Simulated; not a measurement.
**Run report: CdTe, single-point calculation**

The run: single-point calculation of CdTe (P1, 8 atoms in the cell). Method and program: DFT PBE, scalar-relativistic, plane waves, PAW, PAW set soft_1, no spin polarisation.

The structure derives from a Materials Project entry. Figures and captions count atoms from 1; the log counts them from 0 in places.

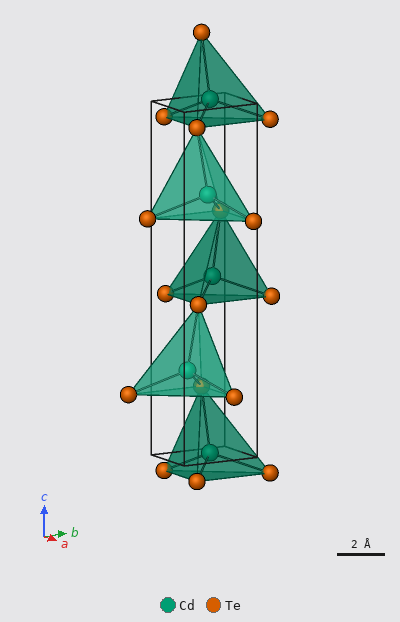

Fig. 1: The structure as given in the input (polyhedral view of the cell of the calculation, seen slightly off an axis; polyhedra are completed across the faces of the cell).

Input file:
```yaml
crystal:
  lattice:
    - [4.6759061936, 0.0, 0.0]
    - [-2.3379530968, 4.0494535494, 0.0]
    - [0.0, 0.0, 15.3370748241]
  atoms:
    - { symbol: Cd, position: [0.3194988722, 0.6565391382, 0.0001225238] }
    - { symbol: Cd, position: [0.3471677945, 0.6767941951, 0.5001225238] }
    - { symbol: Cd, position: [0.5485991582, 0.2469019184, 0.2501225238] }
    - { symbol: Cd, position: [0.7847341752, 0.4197647483, 0.7501225238] }
    - { symbol: Te, position: [0.2226354736, 0.5856302091, 0.1873774762] }
    - { symbol: Te, position: [0.444031193, 0.7477031243, 0.6873774762] }
    - { symbol: Te, position: [0.6751288262, 0.3395280641, 0.4373774762] }
    - { symbol: Te, position: [0.6582045071, 0.3271386026, 0.9373774762] }
basis:
  ecutwfc: 420
kpoints:
  mp_grid: { grid: [9, 9, 2] }
hamiltonian:
  xc: pbe
  pseudopotentials: { kind: paw, paw: { folder: soft_1 } }
scf:
  occupations: { method: gaussian, width: 0.05 }
output:
  forces: true
  stress: true
  eigenvalues: true
  write_density: true
  write_potential: true
  elf: true
  volumetric_format: npy
```

Run on 4 threads of Arm Neoverse V2, 24 GiB of memory available, shared host.

Command:
```bash
dft run input.yaml --threads 4 --pin off --max-ram 8192MiB --backend cpu --events-out ev --progress --plain --runs-dir out
```

Log:
```
Engine: dft, aarch64-unknown-linux-gnu
Pseudopotentials: kind: paw
Pseudopotential: Cd, paw, valence charge 20, recommended cutoff 420 eV (normal), [file]
Pseudopotential: Te, paw, valence charge 16, recommended cutoff 420 eV (normal), [file]
Functional definition: PBE
  parameter kappa = 0.804
  parameter beta = 0.06672455060314922
  exchange = pbe_x(kappa = kappa, mu = beta*pi^2/3)
  correlation = pbe_c(beta = beta)
Crystal: 8 atoms, lattice volume = 290.405 Å³
Basis set: ecut = 420 eV, 5649 PW (Γ), exchange–correlation on 64×64×216 points (8 copies of the dense FFT grid, shifted against one another)
Bands: 87, of which v1, the nominal top of the filled ones, is band 72 counted from 1 (71 counted from 0)
Symmetry: 1 space group operations
Space group: P1 (ITA 1), of the structure as read, at distance tolerance 6.6e-5 Å
k-points: 82 of 162 (time reversal used)
Non-local potential: Cd, projectors of the file, l = 0: 3, l = 1: 2, l = 2: 2, l = 3: 1
Non-local potential: Te, projectors of the file, l = 0: 2, l = 1: 2, l = 2: 2, l = 3: 1
PAW form: soft (Blöchl's): semilocal exchange-correlation on the pseudo side does not see the compensation charge
PAW one-centre angular grid: Cd, 590 points (default); XC on 64 Gauss nodes
PAW one-centre angular grid: Te, 590 points (default); XC on 64 Gauss nodes
Initial density: superposition of atomic densities (chi_scale 0.1, normalization cell, long waves kept (reshape's long-wave potential 0.00 eV rms))
Initial wavefunctions: pseudopotential atomic-orbital guess
Functional: x = pbe(κ = 0.804, μ = 0.2195149727645171), c = pbe(β = 0.06672455060314922)
SCF iter   1: F=—  HF=-60941.999728 eV  |F-HF|=—  |Δ(HF+E_count)|=         —  Δρ=2.10e-2  dr2=8.99e-1  ethr=3.10e-3  ⟨swp⟩=7.0  Hψ=27819  notcnv=0  defer=158
preconditioner: auto → Resta (q_TF=auto, 2.427 Å⁻¹)  ε∞=3.7  [insulator: Δε(μ)=0.482 eV  Ē_g=11.152 eV  σ=0.050 eV  W_gap=1.00  n_scr=64 (ndim 8)  ℏωp=18.5 eV  f_vac=0.173  D(μ)=0.00/eV (n_scr^D=0)  ε∞_Penn≈3.7]
SCF iter   2: F=—  HF=-60941.846395 eV  |F-HF|=—  |Δ(HF+E_count)|=   1.53e-1  Δρ=9.78e-3  dr2=2.12e-1  ethr=6.24e-4  ⟨swp⟩=2.4  Hψ=11324  notcnv=0  defer=872
SCF iter   3: F=—  HF=-60941.869123 eV  |F-HF|=—  |Δ(HF+E_count)|=   2.27e-2  Δρ=3.84e-3  dr2=3.73e-2  ethr=1.48e-4  ⟨swp⟩=3.0  Hψ=11212  notcnv=0  defer=872
SCF iter   4: F=—  HF=-60941.873385 eV  |F-HF|=—  |Δ(HF+E_count)|=   4.26e-3  Δρ=6.16e-4  dr2=1.49e-3  ethr=2.59e-5  ⟨swp⟩=2.7  Hψ=11293  notcnv=0  defer=872
SCF iter   5: F=—  HF=-60941.874726 eV  |F-HF|=—  |Δ(HF+E_count)|=   1.34e-3  Δρ=2.71e-4  dr2=3.73e-4  ethr=1.03e-6  ⟨swp⟩=2.0  Hψ=10854  notcnv=0  defer=872
SCF iter   6: F=—  HF=-60941.875410 eV  |F-HF|=—  |Δ(HF+E_count)|=   6.84e-4  Δρ=6.22e-5  dr2=1.79e-5  ethr=2.59e-7  ⟨swp⟩=2.0  Hψ=9214  notcnv=0  defer=872
SCF iter   7: F=—  HF=-60941.875715 eV  |F-HF|=—  |Δ(HF+E_count)|=   3.04e-4  Δρ=1.79e-5  dr2=1.20e-6  ethr=1.24e-8  ⟨swp⟩=2.0  Hψ=9222  notcnv=0  defer=872
SCF iter   8: F=-60941.875720 eV  HF=-60941.875720 eV  |F-HF|=2.27e-7  |Δ(HF+E_count)|=   5.04e-6  Δρ=4.24e-6  dr2=7.56e-8  ethr=6.94e-11  ⟨swp⟩=16.4  Hψ=61398  notcnv=0
SCF 1 converged in 8 iterations: F = -60941.875720 eV  dr2 = 7.56e-8
  greatest PAW one-centre occupation: 1.000 electrons in one spin orbital (limit 2), on the Cd atom at site 0 (counted from 0), in its partial waves of l = 0
SCF converged after 8 iterations
Free energy (F): -60941.875720 eV
Harris-Foulkes:  -60941.875720 eV  (|F-HF|=2.27e-7)
Internal energy: -60941.875720 eV  (E = F + TS)
E sigma→0 (E₀):  -60941.875720 eV
Fermi energy:    6.897176 eV
--- Per-component energies (eV) ---
  E_band       = -3263.491359
  E_kinetic    = 2447.171167
  E_local      = -23778.048177  (includes V_loc(G=0)·N_el)
  E_nonlocal   = 745.437513
  E_hartree    = 11166.394879
  E_xc         = -1112.561669
  E_vxc        = -1187.388099  (∫ρ·V_xc dr)
  E_paw        = -35087.680370  (= ΣΔE_a)
  E_vpaw       = -3823.453956  (= ΣTr[D̂ρ^β])
  E_aug_tail   = 0.001749  (compensation charges beyond the density's cutoff)
  E_ewald      = -15322.590811
  E_smearing   = -0.000000  (= −TS)
  E_closure    = 0.000000  (closes the sum)
  Σ components = -60941.875720   (vs F -60941.875720, Δ=0.00e0)
--- Forces (eV/Å), atoms counted from 1 ---
  atom   1  Cd     0.03207429     0.00550466     0.04739146
  atom   2  Cd     0.02067956    -0.00585613     0.04468665
  atom   3  Cd     0.07977090     0.09539747     0.09048440
  atom   4  Cd    -0.11101420    -0.09529888     0.08934815
  atom   5  Te     0.10825732     0.08972296    -0.03262606
  atom   6  Te    -0.07068613    -0.08925778    -0.03122738
  atom   7  Te    -0.04627188    -0.01686374    -0.10176930
  atom   8  Te    -0.01281064     0.01665131    -0.10627669
  max |Σ_I F_I| component: 1.12e-5 eV/Å
--- Stress (GPa, compression-positive) ---
       -0.118793      -0.078952       0.019996
       -0.078952      -0.119483       0.000673
        0.019996       0.000673      -0.429060
  P = ⅓ Tr σ = -0.2224 GPa (-2.224 kbar)
--- Band table (eV; the first three rows and the last of 82) ---
  k-point 0: bands = ["-95.4241", "-95.4229", "-95.4086", "-95.4051", "-56.4904", "-56.4864", "-56.4814", "-56.4776", "-56.4739", "-56.4734", "-56.4699", "-56.4678", "-56.4633", "-56.4625", "-56.4587", "-56.4534", "-29.3205", "-29.3194", "-29.3140", "-29.3138", "-29.3127", "-29.3126", "-29.3043", "-29.3003", "-29.2990", "-29.2988", "-29.2960", "-29.2949", "-29.2922", "-29.2909", "-29.2851", "-29.2807", "-29.2749", "-29.2696", "-29.2685", "-29.2661", "-4.2426", "-4.0763", "-4.0451", "-3.8831", "-1.5155", "-1.5083", "-1.4992", "-1.4865", "-1.4775", "-1.4768", "-1.4703", "-1.4660", "-1.4604", "-1.3407", "-1.3340", "-1.3100", "-1.3051", "-1.3010", "-1.2881", "-1.2859", "-1.2841", "-1.2748", "-1.2648", "-1.0072", "2.5656", "4.0103", "4.0464", "5.9161", "5.9372", "6.1473", "6.1782", "6.2044", "6.2394", "6.5339", "6.5801", "6.6146", "7.1798", "8.2160", "8.4787", "8.4963", "11.0209", "11.1267", "11.2991", "11.5464", "11.5693", "11.5872", "11.6615", "11.7516", "11.9625", "12.2583", "12.3709"]
  k-point 1: bands = ["-95.4241", "-95.4229", "-95.4086", "-95.4051", "-56.4904", "-56.4864", "-56.4814", "-56.4776", "-56.4739", "-56.4734", "-56.4699", "-56.4678", "-56.4633", "-56.4625", "-56.4587", "-56.4534", "-29.3205", "-29.3194", "-29.3140", "-29.3138", "-29.3127", "-29.3126", "-29.3043", "-29.3003", "-29.2990", "-29.2988", "-29.2960", "-29.2949", "-29.2922", "-29.2909", "-29.2851", "-29.2807", "-29.2749", "-29.2696", "-29.2685", "-29.2662", "-4.1908", "-4.1887", "-3.9347", "-3.9328", "-1.5093", "-1.5084", "-1.4922", "-1.4890", "-1.4828", "-1.4788", "-1.4717", "-1.4640", "-1.4401", "-1.4350", "-1.3103", "-1.3095", "-1.3039", "-1.3012", "-1.2866", "-1.2851", "-1.2749", "-1.2742", "-1.1240", "-1.1222", "2.9849", "2.9878", "5.3456", "5.3491", "5.9907", "6.0092", "6.0324", "6.0445", "6.3853", "6.4097", "6.4800", "6.5135", "8.1097", "8.1110", "8.3169", "8.3191", "11.0667", "11.1045", "11.1727", "11.2370", "11.4616", "11.4647", "11.8936", "11.8972", "12.0934", "12.1211", "13.0443"]
  k-point 2: bands = ["-95.4241", "-95.4229", "-95.4086", "-95.4051", "-56.4904", "-56.4864", "-56.4814", "-56.4776", "-56.4739", "-56.4734", "-56.4700", "-56.4678", "-56.4633", "-56.4625", "-56.4587", "-56.4534", "-29.3205", "-29.3194", "-29.3140", "-29.3138", "-29.3127", "-29.3126", "-29.3043", "-29.3002", "-29.2990", "-29.2988", "-29.2960", "-29.2949", "-29.2922", "-29.2909", "-29.2850", "-29.2807", "-29.2750", "-29.2696", "-29.2685", "-29.2662", "-4.2063", "-4.0496", "-4.0184", "-3.8675", "-1.5060", "-1.4922", "-1.4891", "-1.4741", "-1.4695", "-1.4658", "-1.4608", "-1.4523", "-1.4484", "-1.3402", "-1.3313", "-1.3114", "-1.3047", "-1.2997", "-1.2890", "-1.2855", "-1.2796", "-1.2627", "-1.2514", "-0.9856", "2.6197", "3.9416", "3.9783", "5.3682", "5.6264", "5.7664", "5.7893", "5.8520", "6.0709", "6.1128", "6.4682", "6.5398", "7.9248", "8.7332", "8.9390", "8.9591", "10.7771", "10.9627", "11.1233", "11.4258", "11.4945", "11.7719", "11.8842", "11.9521", "12.1301", "12.2599", "12.5650"]
  k-point 81: bands = ["-95.4241", "-95.4229", "-95.4086", "-95.4051", "-56.4904", "-56.4865", "-56.4814", "-56.4776", "-56.4739", "-56.4734", "-56.4700", "-56.4678", "-56.4634", "-56.4625", "-56.4587", "-56.4535", "-29.3206", "-29.3193", "-29.3139", "-29.3138", "-29.3126", "-29.3125", "-29.3040", "-29.3003", "-29.2991", "-29.2989", "-29.2960", "-29.2947", "-29.2919", "-29.2910", "-29.2849", "-29.2805", "-29.2749", "-29.2697", "-29.2687", "-29.2660", "-3.9136", "-3.9029", "-3.8132", "-3.7969", "-1.4586", "-1.4439", "-1.4396", "-1.4332", "-1.4086", "-1.4006", "-1.3948", "-1.3835", "-1.3376", "-1.3317", "-1.3194", "-1.3027", "-1.2974", "-1.2922", "-1.2763", "-1.2722", "-1.0957", "-1.0697", "-0.9038", "-0.8618", "2.5614", "2.7175", "3.0871", "3.1855", "4.4697", "4.5916", "4.9163", "4.9439", "5.4219", "5.5139", "5.6715", "5.8886", "8.7278", "9.1575", "9.5689", "9.7119", "10.6196", "10.8080", "11.0990", "11.4644", "11.6471", "12.0652", "12.8347", "12.8811", "13.4580", "13.6322", "13.7656"]
```

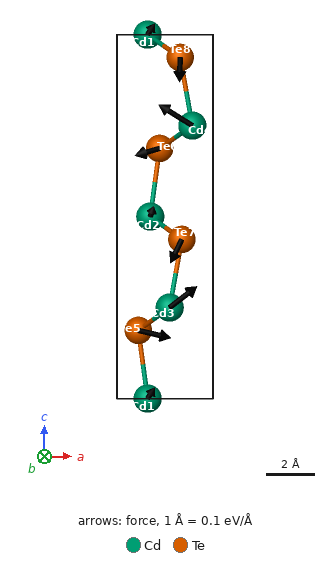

Fig. 2: Forces on the atoms as black arrows (ball-and-stick view of the cell of the calculation, along the b axis; atoms are numbered from 1 in the order of the input). The largest act on Cd4 (0.17 eV/Å); Cd3 (0.15 eV/Å); Te5 (0.14 eV/Å); Te6 (0.12 eV/Å), among others. The geometry is not a stationary point of this energy.

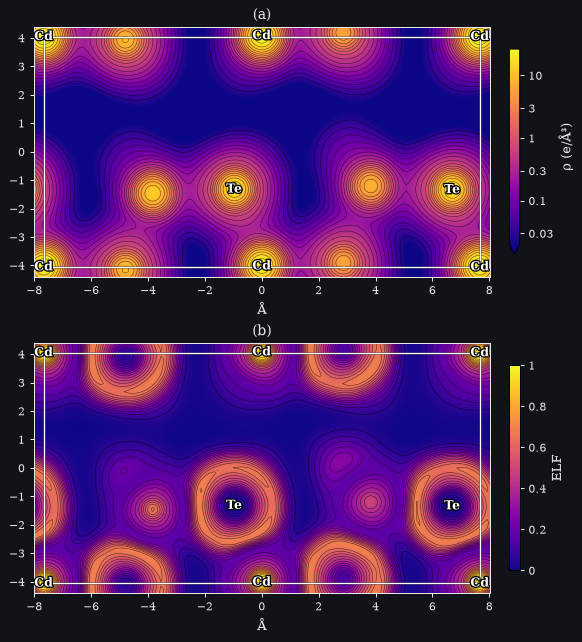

Fig. 3: (a) valence pseudo-density; (b) electron localisation function on the (110) plane of the conventional cell. Cd–Te (2.86 Å): the density is about 0.32 e/Å³ at the midpoint; the ELF peaks at about 0.70 in the valence shell of Te, 1.2 Å from its nucleus, and drops to about 0.20 between the two atoms. Cd–Te (2.87 Å): the density is about 0.32 e/Å³ at the midpoint; the ELF peaks at about 0.70 in the valence shell of Te, 1.2 Å from its nucleus, and drops to about 0.20 between the two atoms. Away from the nuclei the density in this plane falls to 0.005 e/Å³ at its lowest. The strong features right at Cd lie inside the PAW spheres (semicore, d or f shells) and say nothing about bonding. The fields are those of the smooth PAW valence density.

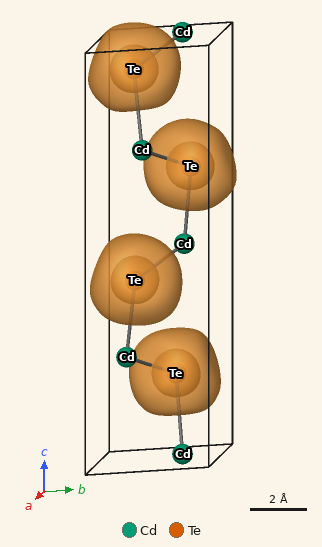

Fig. 4: Isosurface of the ELF at 0.45 (orange), seen slightly off an axis. Only the valence region is drawn (cores and ρ < 0.01 e/Å³ removed). Sticks mark near contacts. The outline is the cell set on symmetry axes. Along the contacts the grid gives the following. Cd–Te (2.84 Å): the ELF is about 0.50 at the midpoint. Cd–Te (2.88 Å): the ELF peaks at about 0.70 in the valence shell of Te, 1.2 Å from its nucleus, and drops to about 0.15 between the two atoms.

Results in brief:

```tsv
quantity	value
outcome	converged
space group (tolerance 0.01 Å)	P1 (1)
electrons treated	144
free energy	−60941.8757 eV
Fermi energy	6.897 eV
gap on the k-point mesh	0.57 eV
pressure	−0.22 GPa
largest force (length of the vector)	0.171 eV/Å
wall time	63 s (CPU time 4.2 min)
peak memory	1.7 GiB
```
